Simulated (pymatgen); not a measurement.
# Reading strain from powder lines: EuMn₂As₂

EuMn₂As₂, trigonal, space group P3̄m1 (No. 164), a = 4.287 Å and c = 7.225 Å. Kinematic patterns for X-rays of 1.2398 Å, computed for this cell and for copies with all axes scaled by −1.0 % and +2.0 %.

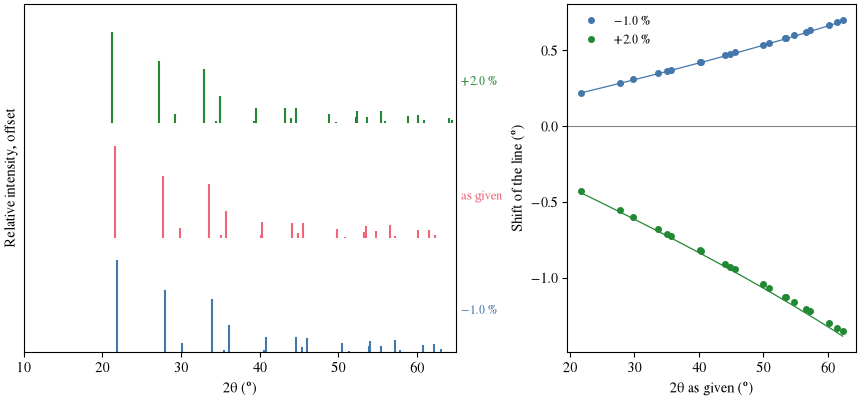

When every axis grows by 2.0 %, (011) at 21.64° moves by −0.43° and (115) at 62.31° by −1.35°. Differentiating Bragg's law gives Δ(2θ) = −2 tan θ · Δd/d (the curves on the right), so the same strain shifts lines at high angles most. That's why lattice constants are best taken from them.

What the underlying runs cost (pymatgen, X-ray powder pattern, EuMn2As2): 3 runs, 1.3 s each, on 1 thread of Arm Neoverse V2, shared host.
